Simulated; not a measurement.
# Ir: what the functional changes

How much do pressure and electronic structure of Ir hang on the functional? The cell is held and solved under LDA, PBEsol, r²SCAN. Some runs scale the volume too.

Program: an electronic-structure code. Level of theory: DFT, scalar-relativistic, functionals as named in each step. These are calculated values, not measurements.

**1. The system as given**

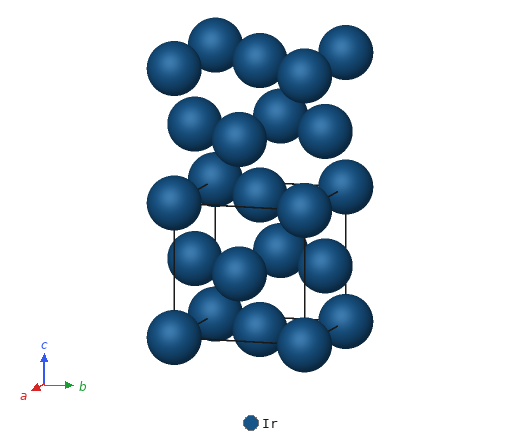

Start, viewed slightly off an axis; iridium blue. 1×1×2 cells are drawn. Atoms on the faces are drawn again on the opposite ones. The cell drawn here is the conventional one.

Structure file:

```cif
data_structure
_symmetry_space_group_name_H-M 'P 1'
_symmetry_Int_Tables_number 1
_cell_length_a 2.7149
_cell_length_b 2.7149
_cell_length_c 2.7149
_cell_angle_alpha 60.000
_cell_angle_beta 60.000
_cell_angle_gamma 60.000
_cell_volume 14.15
loop_
_atom_site_label
_atom_site_type_symbol
_atom_site_fract_x
_atom_site_fract_y
_atom_site_fract_z
_atom_site_occupancy
Ir1 Ir 0.00000 0.00000 0.00000 1
```

**2. LDA, LAPW**

Input file input.yaml:

```yaml
crystal:
  lattice:
    - [0.0, 1.9197, 1.9197]
    - [1.9197, 0.0, 1.9197]
    - [1.9197, 1.9197, 0.0]
  atoms:
    - { symbol: Ir, position: [0.0, 0.0, 0.0] }
kpoints:
  mp_grid: { grid: [18, 18, 18] }
  band_path:
    path:
      - [0.0, 0.0, 0.0]
      - [0.5, 0.0, 0.5]
      - [0.625, 0.25, 0.625]
      - [0.375, 0.375, 0.75]
      - [0.0, 0.0, 0.0]
      - [0.5, 0.5, 0.5]
      - [0.5, 0.25, 0.75]
      - [0.5, 0.0, 0.5]
    npoints: 5
scf:
  occupations: { method: fermi_dirac, width: 0.05 }
hamiltonian:
  xc: lda
  pseudopotentials: { kind: all_electron, lapw: { basis_error: 0.0005 } }
output:
  forces: true
  stress: true
  eigenvalues: true
```

Log, cut to the lines that bear on the results:

```text
LAPW: plane waves up to 8.939 Å⁻¹, error target 5.0e-4 eV per atom; small_component_spin mean_spin; Ir in spheres of 1.357 Å, 41 of its electrons in bands, Dirac shells []
[...]
Pseudopotentials: kind: all_electron
Pseudopotential: Ir, LAPW, valence charge 41, Koelling and Harmon's equation, gaussian nucleus
Functional definition: SPW92
[...]
Crystal: 1 atoms, lattice volume = 14.149 Å³
Basis set: ecut = 304.4188072851587 eV, 169 PW (Γ), exchange–correlation at level 2
Bands: 25, of which v1, the nominal top of the filled ones, is band 21 counted from 1 (20 counted from 0)
Symmetry: 48 space group operations
Space group: Fm-3m (ITA 225), of the structure as read, at distance tolerance 2.4e-5 Å
k-points: 195 of 5832
[...]
SCF iter   1: F=—  HF=-484754.330507 eV  |F-HF|=—  |Δ(HF+E_count)|=         —  Δρ=1.70e-2  dr2=1.55e-2  ethr=3.72e-5  ⟨swp⟩=3.4  Hψ=31881  notcnv=0
[...]
the basis was enlarged: its passes take 1015.6 KiB over the memory plan, 1 of 1 planned eigensolver slots
[...]
SCF iter   7: F=-484754.242235 eV  HF=-484754.242235 eV  |F-HF|=4.66e-10  |Δ(HF+E_count)|=   2.21e-8  Δρ=2.25e-6  dr2=2.97e-10  ethr=2.52e-10  ⟨swp⟩=2.0  Hψ=14148  notcnv=0
[...]
NSCF: frozen V_eff on 36 k-points
SCF converged after 7 iterations
Free energy (F): -484754.242235 eV
[...]
E sigma→0 (E₀):  -484754.238167 eV
Entropy (-TS):   -0.008138 eV (-8.138 meV/atom)
Fermi energy:    31.670087 eV
[...]
--- Forces (eV/Å), atoms counted from 1 ---
  atom   1  Ir    -0.00000000    -0.00000000     0.00000000
[...]
--- Stress (GPa, compression-positive) ---
       -8.510731       0.000000      -0.000000
        0.000000      -8.510731      -0.000000
       -0.000000      -0.000000      -8.510731
  P = ⅓ Tr σ = -8.5107 GPa (-85.107 kbar)
--- Band table (eV; the first three rows and the last of 195) ---
  k-point 0: bands = ["-253.5293", "-253.5293", "-253.5293", "-253.4890", "-253.4890", "-61.3020", "-25.6920", "-25.6516", "-25.6516", "-25.6516", "-25.6362", "-25.6362", "-25.6362", "-17.7047", "-17.7047", "-17.7047", "20.4928", "27.7329", "27.7329", "27.7329", "30.4545", "30.4545", [...]
[...]
```

It took 16 s on 1 thread, shared host.

Read from it: pressure -8.51 GPa; no gap.

**3. LDA, PAW**

Changes to input.yaml since step 2:

```diff
@@ -24,3 +24,3 @@
   xc: lda
-  pseudopotentials: { kind: all_electron, lapw: { basis_error: 0.0005 } }
+  pseudopotentials: { kind: paw }
 output:
@@ -29 +29,2 @@
   eigenvalues: true
+  efg: { contact_densities: true }
```

Log, cut to the lines that bear on the results:

```text
Ir: output.efg is read without spin–orbit coupling, which moves field gradients at and beside such atoms by some per cent and up to a factor of two; PAW files take it under magnetization.noncollinear and magnetization.spin_orbit
[...]
Pseudopotentials: kind: paw
Pseudopotential: Ir, paw, valence charge 17, recommended cutoff 420 eV (normal)
[... 1 set-up line as earlier in the session ...]
[...]
Crystal: 1 atoms, lattice volume = 14.149 Å³
Basis set: ecut = 420 eV, 283 PW (Γ)
Bands: 13, of which v1, the nominal top of the filled ones, is band 9 counted from 1 (8 counted from 0)
[... 2 set-up lines as earlier in the session ...]
k-points: 195 of 5832
[...]
SCF iter   1: F=—  HF=-11663.390508 eV  |F-HF|=—  |Δ(HF+E_count)|=         —  Δρ=5.73e-3  dr2=7.32e-4  ethr=1.77e-3  ⟨swp⟩=5.1  Hψ=13098  notcnv=0
[...]
NSCF: frozen V_eff on 36 k-points
SCF converged after 6 iterations
Free energy (F): -11663.390682 eV
[...]
E sigma→0 (E₀):  -11663.386614 eV
Entropy (-TS):   -0.008137 eV (-8.137 meV/atom)
Fermi energy:    25.491677 eV
[...]
--- Forces (eV/Å), atoms counted from 1 ---
  atom   1  Ir     0.00000000    -0.00000000    -0.00000000
[...]
--- Stress (GPa, compression-positive) ---
       -8.519097      -0.000000      -0.000000
       -0.000000      -8.519097       0.000000
       -0.000000       0.000000      -8.519097
  P = ⅓ Tr σ = -8.5191 GPa (-85.191 kbar)
--- PAW observables at the nuclei: V_zz in 10²¹ V/m², potentials from the cell's mean, atoms counted from 1 ---
  atom   1  Ir V_zz =    +0.000000   η = 0.0000   by run symmetry: forbidden
            electrostatic potential = -15798.384154 V   contact ρ = 11123759.287182 e/Å³
--- Band table (eV; the first three rows and the last of 195) ---
  k-point 0: bands = ["-67.4858", "-23.8867", "-23.8867", "-23.8867", "14.3086", "21.5521", "21.5521", "21.5521", "24.2758", "24.2758", "39.1175", "44.5753", "44.5753"]
[...]
```

Wall time 2.5 s (1 thread, shared host).

Result: pressure -8.52 GPa; no gap.

**4. LDA, LAPW, volume × 0.96**

Input file input.yaml:

```yaml
crystal:
  lattice:
    - [0.0, 1.8937549276, 1.8937549276]
    - [1.8937549276, 0.0, 1.8937549276]
    - [1.8937549276, 1.8937549276, 0.0]
  atoms:
    - { symbol: Ir, position: [0.0, 0.0, 0.0] }
kpoints:
  mp_grid: { grid: [18, 18, 18] }
scf:
  occupations: { method: fermi_dirac, width: 0.05 }
hamiltonian:
  xc: lda
  pseudopotentials: { kind: all_electron, lapw: { basis_error: 0.0005 } }
output:
  forces: true
  stress: true
  eigenvalues: true
```

Log, cut to the lines that bear on the results:

```text
LAPW: plane waves up to 9.089 Å⁻¹, error target 5.0e-4 eV per atom; small_component_spin mean_spin; Ir in spheres of 1.339 Å, 41 of its electrons in bands, Dirac shells []
[...]
[... 3 set-up lines as earlier in the session ...]
[...]
Crystal: 1 atoms, lattice volume = 13.583 Å³
Basis set: ecut = 314.7208740182649 eV, 169 PW (Γ), exchange–correlation at level 2
Bands: 25, of which v1, the nominal top of the filled ones, is band 21 counted from 1 (20 counted from 0)
[... 2 set-up lines as earlier in the session ...]
k-points: 195 of 5832
[...]
SCF iter   1: F=—  HF=-484754.330407 eV  |F-HF|=—  |Δ(HF+E_count)|=         —  Δρ=1.74e-2  dr2=1.49e-2  ethr=3.60e-5  ⟨swp⟩=3.4  Hψ=31932  notcnv=0
[...]
the basis was enlarged: its passes take 1015.6 KiB over the memory plan, 1 of 1 planned eigensolver slots
[...]
SCF iter   6: F=-484754.244531 eV  HF=-484754.244531 eV  |F-HF|=2.10e-8  |Δ(HF+E_count)|=   1.27e-6  Δρ=3.24e-5  dr2=6.26e-8  ethr=1.52e-8  ⟨swp⟩=2.0  Hψ=14106  notcnv=0
[...]
SCF converged after 6 iterations
Free energy (F): -484754.244531 eV
[...]
E sigma→0 (E₀):  -484754.240740 eV
Entropy (-TS):   -0.007584 eV (-7.584 meV/atom)
Fermi energy:    33.280592 eV
[...]
--- Forces (eV/Å), atoms counted from 1 ---
  atom   1  Ir    -0.00000000    -0.00000000     0.00000000
[...]
--- Stress (GPa, compression-positive) ---
        7.885236       0.000000       0.000000
        0.000000       7.885236       0.000000
        0.000000       0.000000       7.885236
  P = ⅓ Tr σ = 7.8852 GPa (78.852 kbar)
--- Band table (eV; the first three rows and the last of 195) ---
[... band rows left out ...]
[...]
```

Wall time 13 s (1 thread, shared host).

In short: pressure 7.89 GPa; no gap.

**5. LDA, PAW, volume × 0.96**

Changes to input.yaml since step 4:

```diff
@@ -13,3 +13,3 @@
   xc: lda
-  pseudopotentials: { kind: all_electron, lapw: { basis_error: 0.0005 } }
+  pseudopotentials: { kind: paw }
 output:
@@ -18 +18,2 @@
   eigenvalues: true
+  efg: { contact_densities: true }
```

Log, cut to the lines that bear on the results:

```text
Ir: output.efg is read without spin–orbit coupling, which moves field gradients at and beside such atoms by some per cent and up to a factor of two; PAW files take it under magnetization.noncollinear and magnetization.spin_orbit
[...]
[... 3 set-up lines as earlier in the session ...]
[...]
Crystal: 1 atoms, lattice volume = 13.583 Å³
Basis set: ecut = 420 eV, 283 PW (Γ)
Bands: 13, of which v1, the nominal top of the filled ones, is band 9 counted from 1 (8 counted from 0)
[... 2 set-up lines as earlier in the session ...]
k-points: 195 of 5832
[...]
SCF iter   1: F=—  HF=-11663.392898 eV  |F-HF|=—  |Δ(HF+E_count)|=         —  Δρ=6.14e-3  dr2=9.54e-4  ethr=1.77e-3  ⟨swp⟩=5.1  Hψ=13205  notcnv=0
[...]
SCF converged after 6 iterations
Free energy (F): -11663.392969 eV
[...]
E sigma→0 (E₀):  -11663.389178 eV
Entropy (-TS):   -0.007582 eV (-7.582 meV/atom)
Fermi energy:    26.845149 eV
[...]
--- Forces (eV/Å), atoms counted from 1 ---
  atom   1  Ir    -0.00000000    -0.00000000     0.00000000
[...]
--- Stress (GPa, compression-positive) ---
        7.895912      -0.000000      -0.000000
       -0.000000       7.895912      -0.000000
        0.000000       0.000000       7.895912
  P = ⅓ Tr σ = 7.8959 GPa (78.959 kbar)
--- PAW observables at the nuclei: V_zz in 10²¹ V/m², potentials from the cell's mean, atoms counted from 1 ---
  atom   1  Ir V_zz =    +0.000000   η = 0.0000   by run symmetry: forbidden
            electrostatic potential = -15799.985345 V   contact ρ = 11123777.187719 e/Å³
--- Band table (eV; the first three rows and the last of 195) ---
  k-point 0: bands = ["-66.2596", "-22.6187", "-22.6187", "-22.6187", "15.2197", "22.6508", "22.6508", "22.6508", "25.5535", "25.5535", "40.3348", "46.0245", "46.0245"]
[...]
```

Wall time 2 s (1 thread, shared host).

This run gives: pressure 7.90 GPa; no gap.

**6. PBEsol, LAPW**

Input file input.yaml:

```yaml
crystal:
  lattice:
    - [0.0, 1.9197, 1.9197]
    - [1.9197, 0.0, 1.9197]
    - [1.9197, 1.9197, 0.0]
  atoms:
    - { symbol: Ir, position: [0.0, 0.0, 0.0] }
kpoints:
  mp_grid: { grid: [18, 18, 18] }
  band_path:
    path:
      - [0.0, 0.0, 0.0]
      - [0.5, 0.0, 0.5]
      - [0.625, 0.25, 0.625]
      - [0.375, 0.375, 0.75]
      - [0.0, 0.0, 0.0]
      - [0.5, 0.5, 0.5]
      - [0.5, 0.25, 0.75]
      - [0.5, 0.0, 0.5]
    npoints: 5
scf:
  occupations: { method: fermi_dirac, width: 0.05 }
hamiltonian:
  xc: pbesol
  pseudopotentials: { kind: all_electron, lapw: { basis_error: 0.0005 } }
output:
  forces: true
  stress: true
  eigenvalues: true
```

Log, cut to the lines that bear on the results:

```text
LAPW: plane waves up to 8.939 Å⁻¹, error target 5.0e-4 eV per atom; small_component_spin mean_spin; Ir in spheres of 1.357 Å, 41 of its electrons in bands, Dirac shells []
[...]
[... 2 set-up lines as earlier in the session ...]
Functional definition: PBEsol
[...]
Crystal: 1 atoms, lattice volume = 14.149 Å³
Basis set: ecut = 304.44671910624834 eV, 169 PW (Γ), exchange–correlation at level 2
Bands: 25, of which v1, the nominal top of the filled ones, is band 21 counted from 1 (20 counted from 0)
[... 2 set-up lines as earlier in the session ...]
k-points: 195 of 5832
[...]
SCF iter   1: F=—  HF=-484889.818595 eV  |F-HF|=—  |Δ(HF+E_count)|=         —  Δρ=1.81e-2  dr2=1.82e-2  ethr=4.39e-5  ⟨swp⟩=3.3  Hψ=31746  notcnv=0
[...]
the basis was enlarged: its passes take 1022.2 KiB over the memory plan, 1 of 1 planned eigensolver slots
[...]
SCF iter   6: F=-484889.730681 eV  HF=-484889.730681 eV  |F-HF|=4.83e-9  |Δ(HF+E_count)|=   1.04e-6  Δρ=2.24e-5  dr2=3.42e-8  ethr=1.20e-8  ⟨swp⟩=2.0  Hψ=14146  notcnv=0
[...]
NSCF: frozen V_eff on 36 k-points
SCF converged after 6 iterations
Free energy (F): -484889.730681 eV
[...]
E sigma→0 (E₀):  -484889.726626 eV
Entropy (-TS):   -0.008110 eV (-8.110 meV/atom)
Fermi energy:    31.858307 eV
[...]
--- Forces (eV/Å), atoms counted from 1 ---
  atom   1  Ir    -0.00000000     0.00000000    -0.00000000
[...]
--- Stress (GPa, compression-positive) ---
       -2.724950       0.000000       0.000000
        0.000000      -2.724950      -0.000000
        0.000000      -0.000000      -2.724950
  P = ⅓ Tr σ = -2.7249 GPa (-27.249 kbar)
--- Band table (eV; the first three rows and the last of 195) ---
[... band rows left out ...]
[...]
```

Run time: 14 s. Hardware: 1 thread, shared host.

In short: pressure -2.72 GPa; no gap.

(Continued in part 2 of 2.)
